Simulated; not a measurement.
**CH₅Cl₃GaN: one molecule under many settings**

How do the results and run time of CH₅Cl₃GaN respond when the settings are drawn wide?

Program: an electronic-structure code, Gaussian basis. Level of theory: the settings change from run to run. These are calculated values, not measurements.

### 1 The relaxed structure

The geometry comes from an earlier relaxation with PBE0-D4 in a triple-zeta def2 set; it is a stationary point, not always the lowest conformer.

11 atoms, charge 0, spin multiplicity 1.

Atoms are counted from 1 here; the program's logs count them from 0.

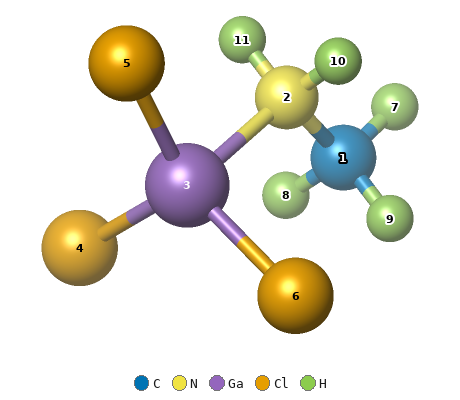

The structure; carbon blue, nitrogen yellow, gallium purple, chlorine amber, hydrogen green; atoms are numbered from 1 in the order of the file.

### 2 wB97/x2c-TZVPPall

Options: multiplicity 3, restricted open-shell orbitals, atoms shaken by 0.03 Å.

in.yaml reads:

```yaml
crystal:
  periodic: [false, false, false]
  atoms:
    - {symbol: C, position_ang: [-0.007619, -1.130180, 0.934228]}
    - {symbol: N, position_ang: [0.622433, -0.295747, -0.157001]}
    - {symbol: Ga, position_ang: [-0.427308, 1.231188, -0.848057]}
    - {symbol: Cl, position_ang: [-2.160248, 0.231748, -1.681339]}
    - {symbol: Cl, position_ang: [0.991283, 2.077124, -2.222876]}
    - {symbol: Cl, position_ang: [-0.880077, 2.420627, 1.051121]}
    - {symbol: H, position_ang: [0.587885, -1.930607, 1.271829]}
    - {symbol: H, position_ang: [-0.899221, -1.532117, 0.505317]}
    - {symbol: H, position_ang: [-0.273648, -0.450500, 1.757790]}
    - {symbol: H, position_ang: [1.520339, 0.140118, 0.235073]}
    - {symbol: H, position_ang: [0.925492, -0.829504, -0.894929]}
basis:
  gaussian: {orbitals: x2c-TZVPPall}
magnetization: {spin_polarized: false, initial_magnetization: 2}
hamiltonian: {xc: {name: wB97}}
output: {forces: true}
```

Command:

```sh
dft run in.yaml --threads 4 --pin off --events-out ev --progress --plain --max-ram 11315MiB
```

Log, shortened:

```text
Functional definition: wB97
  name "wB97"
  cite "Chai & Head-Gordon, J. Chem. Phys. 128, 084106 (2008) doi:10.1063/1.2834918"
  cite "Becke, J. Chem. Phys. 107, 8554 (1997) doi:10.1063/1.475007"
[...]
  # The coefficients of nought are those of the uniform gas.
[...]
      + integral(e_c_pw_opposite_spin*poly(b97_u_opposite, 1, cos1, cos2, cos3, cos4))
1883 factors; their error is unknown
471 factors; integrals over basis functions are off by at most 1.8e-5 eV
[...]
mean field -93195.14801167 eV, -3424.8585194886 hartree, gradient 7.9e-6 eV, S^2 2.000000; 4 other end points of the search recorded, 0 dependent functions left out
[...]
reference -93195.14800186 eV, -3424.8585191281 hartree; 51, 49 occupied and 255, 257 virtual orbitals, 1883 factors
Total energy: -93195.14800186 eV, -3424.8585191281 hartree
Relativity: scalar
Atom 0 at    -0.007619    -1.130180     0.934228 Å, force    -0.370905     1.884896    -0.978882 eV/Å
Atom 1 at     0.622433    -0.295747    -0.157001 Å, force     1.970926     0.753471     4.454906 eV/Å
Atom 2 at    -0.427308     1.231188    -0.848057 Å, force    -0.510515    -0.111072    -2.617200 eV/Å
Atom 3 at    -2.160248     0.231748    -1.681339 Å, force    -0.975966    -0.973124    -0.497410 eV/Å
Atom 4 at     0.991283     2.077124    -2.222876 Å, force     1.320977     0.306334    -1.096141 eV/Å
Atom 5 at    -0.880077     2.420627     1.051121 Å, force    -0.903303     2.240985     3.823682 eV/Å
Atom 6 at     0.587885    -1.930607     1.271829 Å, force     1.063829    -0.830804     0.410397 eV/Å
Atom 7 at    -0.899221    -1.532117     0.505317 Å, force    -0.829614    -0.275401    -0.163832 eV/Å
Atom 8 at    -0.273648    -0.450500     1.757790 Å, force     0.111687    -0.318433    -0.201927 eV/Å
Atom 9 at     1.520339     0.140118     0.235073 Å, force    -1.652678    -0.796511    -0.816357 eV/Å
Atom 10 at     0.925492    -0.829504    -0.894929 Å, force     0.775563    -1.880341    -2.317236 eV/Å
Dipole moment:     0.578353    -0.668164     1.334079 e Å
```

Wall time 81 s (4 threads of Arm Neoverse V2, shared host); peak memory 2 GiB.

Largest force 4.929 eV/Å, dipole 7.69 D.

### 3 LC-wPBE/cc-pVDZ

in.yaml reads:

```yaml
crystal:
  periodic: [false, false, false]
  atoms:
    - {symbol: C, position_ang: [-0.029000, -1.118290, 0.923089]}
    - {symbol: N, position_ang: [0.664224, -0.294790, -0.083562]}
    - {symbol: Ga, position_ang: [-0.436562, 1.276178, -0.823602]}
    - {symbol: Cl, position_ang: [-2.123673, 0.247911, -1.690481]}
    - {symbol: Cl, position_ang: [0.992769, 2.114599, -2.205874]}
    - {symbol: Cl, position_ang: [-0.820987, 2.412666, 0.969690]}
    - {symbol: H, position_ang: [0.604471, -1.932868, 1.276633]}
    - {symbol: H, position_ang: [-0.935182, -1.524041, 0.475882]}
    - {symbol: H, position_ang: [-0.310048, -0.480662, 1.759899]}
    - {symbol: H, position_ang: [1.517593, 0.101614, 0.300807]}
    - {symbol: H, position_ang: [0.941895, -0.859319, -0.881880]}
basis:
  gaussian: {orbitals: cc-pVDZ}
hamiltonian: {xc: {name: LC-wPBE}}
output: {forces: true}
```

Launched as before.

Log, shortened:

```text
Functional definition: LC-wPBE
  name "LC-wPBE"
  cite "Vydrov & Scuseria, J. Chem. Phys. 125, 234109 (2006) doi:10.1063/1.2409292"
  cite "Heyd & Scuseria, J. Chem. Phys. 120, 7274 (2004) doi:10.1063/1.1668634"
  cite "Ernzerhof & Perdew, J. Chem. Phys. 109, 3313 (1998) doi:10.1063/1.476928"
  cite "Perdew, Burke & Ernzerhof, Phys. Rev. Lett. 77, 3865 (1996) doi:10.1103/PhysRevLett.77.3865"
  parent pbe
[...]
1838 factors; their error is unknown
484 factors; integrals over basis functions are off by at most 1.5e-5 eV
[...]
mean field -92541.32302393 eV, -3400.8308943678 hartree, gradient 1.9e-5 eV, S^2 0.000000; 0 other end points of the search recorded, 0 dependent functions left out
[...]
reference -92541.32302394 eV, -3400.8308943681 hartree; 50, 50 occupied and 84, 84 virtual orbitals, 1838 factors
Total energy: -92541.32302394 eV, -3400.8308943681 hartree
[...]
Atom 1 at     0.664224    -0.294790    -0.083562 Å, force    -0.390360     0.100899     0.108067 eV/Å
Atom 2 at    -0.436562     1.276178    -0.823602 Å, force     0.003648     0.013963    -0.012962 eV/Å
Atom 3 at    -2.123673     0.247911    -1.690481 Å, force     0.086050     0.055979     0.044648 eV/Å
Atom 4 at     0.992769     2.114599    -2.205874 Å, force    -0.079619    -0.038068     0.070034 eV/Å
Atom 5 at    -0.820987     2.412666     0.969690 Å, force     0.017778    -0.057324    -0.094556 eV/Å
Atom 6 at     0.604471    -1.932868     1.276633 Å, force     0.149009    -0.179369     0.073233 eV/Å
Atom 7 at    -0.935182    -1.524041     0.475882 Å, force    -0.221798    -0.100206    -0.102086 eV/Å
Atom 8 at    -0.310048    -0.480662     1.759899 Å, force    -0.072138     0.149529     0.205180 eV/Å
Atom 9 at     1.517593     0.101614     0.300807 Å, force     0.256101     0.087231     0.085851 eV/Å
Atom 10 at     0.941895    -0.859319    -0.881880 Å, force     0.111563    -0.153905    -0.210858 eV/Å
Dipole moment:     0.694181    -1.101520     0.556582 e Å
```

It took 2.8 s on 4 threads of Arm Neoverse V2, shared host; peak memory 0.34 GiB.

Largest force 0.417 eV/Å, dipole 6.80 D.

### 4 wB97M-V/def2-mTZVPP

Options: density fitting with def2-universal-jkfit.

Changes to in.yaml since step 3:

```diff
@@ -15,4 +15,4 @@
 basis:
-  gaussian: {orbitals: cc-pVDZ}
-hamiltonian: {xc: {name: LC-wPBE}}
+  gaussian: {orbitals: def2-mTZVPP, fitting: {mean_field: def2-universal-jkfit}}
+hamiltonian: {xc: {name: wB97M-V}}
 output: {forces: true}
```

The command is unchanged.

Log, shortened:

```text
Functional definition: wB97M-V
  name "wB97M-V"
  cite "Mardirossian & Head-Gordon, J. Chem. Phys. 144, 214110 (2016) doi:10.1063/1.4952647"
  cite "Becke, J. Chem. Phys. 107, 8554 (1997) doi:10.1063/1.475007"
  cite "Vydrov & Van Voorhis, J. Chem. Phys. 133, 244103 (2010) doi:10.1063/1.3521275"
  # Of w^i u^j: cxij and so on, Table III.
[...]
  gx(w, u) = 1 - cx + cx01*u + cx10*w
  gss(w, u) = css00 + css04*u^4 + css10*w + css20*w^2 + css43*w^4*u^3
  gos(w, u) = cos00 + cos10*w + (cos20 + cos21*u)*w^2 + (cos60 + cos61*u)*w^6
[...]
      + integral(e_c_pw_mod_opposite_spin*gos(b97_w_opposite, b97_u_opposite)) + vv10(b, c)
892 factors; integrals over basis functions are off by at most 4.0e-1 eV
892 factors; integrals over basis functions are off by at most 7.2e-7 eV
[...]
Atom 1 at     0.664224    -0.294790    -0.083562 Å, force     0.056087     0.195268    -0.185956 eV/Å
Atom 2 at    -0.436562     1.276178    -0.823602 Å, force     0.012783    -0.041469     0.027527 eV/Å
Atom 3 at    -2.123673     0.247911    -1.690481 Å, force    -0.092306    -0.069563    -0.044615 eV/Å
Atom 4 at     0.992769     2.114599    -2.205874 Å, force     0.091507     0.040520    -0.077723 eV/Å
Atom 5 at    -0.820987     2.412666     0.969690 Å, force    -0.016992     0.055635     0.109359 eV/Å
Atom 6 at     0.604471    -1.932868     1.276633 Å, force    -0.019241     0.031467    -0.016169 eV/Å
Atom 7 at    -0.935182    -1.524041     0.475882 Å, force     0.016796     0.006979     0.008031 eV/Å
Atom 8 at    -0.310048    -0.480662     1.759899 Å, force     0.005583    -0.011646    -0.015014 eV/Å
Atom 9 at     1.517593     0.101614     0.300807 Å, force     0.061474     0.004749     0.015222 eV/Å
Atom 10 at     0.941895    -0.859319    -0.881880 Å, force     0.036193    -0.037326    -0.036478 eV/Å
Dipole moment:     0.663095    -1.061871     0.539510 e Å
```

Wall time 11 s (4 threads of Arm Neoverse V2, shared host); peak memory 0.9 GiB.

Largest force 0.316 eV/Å, dipole 6.55 D.

### 5 wB97X-V/ANO-RCC-VTZP

Set apart from the defaults: finite nuclei.

Changes to in.yaml since step 4:

```diff
@@ -15,4 +15,3 @@
 basis:
-  gaussian: {orbitals: def2-mTZVPP, fitting: {mean_field: def2-universal-jkfit}}
-hamiltonian: {xc: {name: wB97M-V}}
-output: {forces: true}
+  gaussian: {orbitals: ANO-RCC-VTZP, nuclear_model: gaussian}
+hamiltonian: {xc: {name: wB97X-V}}
```

Same command.

Log, shortened:

```text
Functional definition: wB97X-V
  name "wB97X-V"
  cite "Mardirossian & Head-Gordon, Phys. Chem. Chem. Phys. 16, 9904 (2014) doi:10.1039/C3CP54374A"
  cite "Becke, J. Chem. Phys. 107, 8554 (1997) doi:10.1063/1.475007"
  cite "Vydrov & Van Voorhis, J. Chem. Phys. 133, 244103 (2010) doi:10.1063/1.3521275"
[...]
      + integral(e_c_pw_opposite_spin*poly(b97_u_opposite, cos0, cos1)) + vv10(b, c)
2234 factors; their error is unknown
472 factors; integrals over basis functions are off by at most 6.3e-6 eV
[...]
mean field -93187.43207288 eV, -3424.5749639683 hartree, gradient 4.2e-5 eV, S^2 0.000000; 0 other end points of the search recorded, 0 dependent functions left out
reference -93187.43206955 eV, -3424.5749638458 hartree; 50, 50 occupied and 225, 225 virtual orbitals, 2234 factors
Total energy: -93187.43206955 eV, -3424.5749638458 hartree
Relativity: scalar
```

It took 27 s on 4 threads of Arm Neoverse V2, shared host; peak memory 1.6 GiB.

### 6 SPW92/def2-TZVPD

Options: a point charge of 1.00 e beside it.

Changes to in.yaml since step 5:

```diff
@@ -15,3 +15,4 @@
 basis:
-  gaussian: {orbitals: ANO-RCC-VTZP, nuclear_model: gaussian}
-hamiltonian: {xc: {name: wB97X-V}}
+  gaussian: {orbitals: def2-TZVPD, point_charges: [{charge: 1.00, position_ang: [5.112, 0.155, 0.749]}]}
+hamiltonian: {xc: {name: SPW92}}
+output: {forces: true}
```

Same command.

Log, shortened:

```text
Functional definition: SPW92
  name "SPW92"
  cite "Dirac, Proc. Camb. Phil. Soc. 26, 376 (1930) doi:10.1017/S0305004100016108"
  cite "Slater, Phys. Rev. 81, 385 (1951) doi:10.1103/PhysRev.81.385"
  cite "Perdew & Wang, Phys. Rev. B 45, 13244 (1992) doi:10.1103/PhysRevB.45.13244"
[...]
1824 factors; their error is unknown
[...]
mean field -92335.81626281 eV, -3393.2786601940 hartree, gradient 1.4e-5 eV, S^2 0.000000; 0 other end points of the search recorded, 0 dependent functions left out
[...]
reference -92335.81633888 eV, -3393.2786629898 hartree; 50, 50 occupied and 261, 261 virtual orbitals, 1824 factors
Total energy: -92335.81633888 eV, -3393.2786629898 hartree
Atom 0 at    -0.029000    -1.118290     0.923089 Å, force     0.273614     0.305174    -0.309493 eV/Å
Atom 1 at     0.664224    -0.294790    -0.083562 Å, force    -0.534374    -0.078140     0.313213 eV/Å
Atom 2 at    -0.436562     1.276178    -0.823602 Å, force    -0.449220     0.020978    -0.032188 eV/Å
Atom 3 at    -2.123673     0.247911    -1.690481 Å, force     0.429585     0.143077     0.218161 eV/Å
Atom 4 at     0.992769     2.114599    -2.205874 Å, force     0.050907    -0.165670     0.219932 eV/Å
Atom 5 at    -0.820987     2.412666     0.969690 Å, force     0.195123    -0.252054    -0.227392 eV/Å
Atom 6 at     0.604471    -1.932868     1.276633 Å, force     0.142724    -0.290056     0.108200 eV/Å
Atom 7 at    -0.935182    -1.524041     0.475882 Å, force    -0.320082    -0.106126    -0.170120 eV/Å
Atom 8 at    -0.310048    -0.480662     1.759899 Å, force    -0.147243     0.250711     0.264141 eV/Å
Atom 9 at     1.517593     0.101614     0.300807 Å, force     0.223941     0.342531     0.181053 eV/Å
Atom 10 at     0.941895    -0.859319    -0.881880 Å, force     0.005140    -0.268788    -0.539433 eV/Å
Dipole moment:     0.251385    -0.966124     0.431779 e Å
```

Run time: 3.9 s. Hardware: 4 threads of Arm Neoverse V2, shared host; peak memory 0.66 GiB.

Largest force 0.624 eV/Å, dipole 5.22 D.

(Continued in part 2 of 2.)
